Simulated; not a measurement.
# BaO₂: infrared lines

BaO₂, orthorhombic, space group Cmmm (No. 65), a = 3.883 Å, b = 6.809 Å and c = 3.441 Å. The modes were computed with LDA by linear response (a plane-wave cutoff of 420 eV and 8 × 8 × 8 k-points), at the computed lattice constants. Each line is drawn with a width of 8 cm⁻¹, chosen for the plot; the lines are those of transverse modes, and the longitudinal ones of polar modes lie higher.

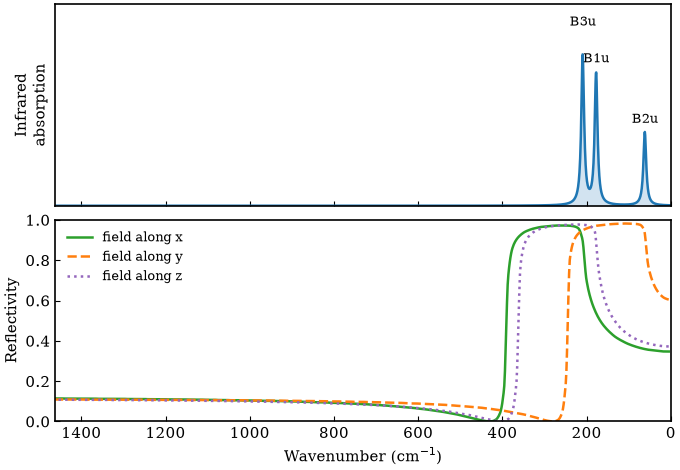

The primitive cell has three atoms, so there are 6 optical modes at the zone centre; they fall on six frequencies. In the infrared spectrum the B3u mode at 209.3 cm⁻¹ is the strongest. With the field along x more than 80 % of the light is reflected from about 205 to 380 cm⁻¹: the reststrahlen band. The reflectivity treats each mode as an oscillator whose damping is assumed to be 2 % of its frequency.

| frequency (cm⁻¹) | modes | symmetry | infrared (strongest = 100) |
| --- | --- | --- | --- |
| 61.8 | 1 | B2u | 49 |
| 177.5 | 1 | B1u | 88 |
| 187.5 | 1 | B1g | 0 |
| 209.3 | 1 | B3u | 100 |
| 266.2 | 1 | B3g | 0 |
| 882.5 | 1 | Ag | 0 |

The structure is taken as given: this run doesn't tell whether it is the form that the compound takes at room conditions.

Cost of the run (DFPT phonons, LDA, BaO2, 3 atoms, k-mesh 8×8×8, cutoff 420 eV): 2.1 min of wall time on 2 threads of Arm Neoverse V1, shared host.
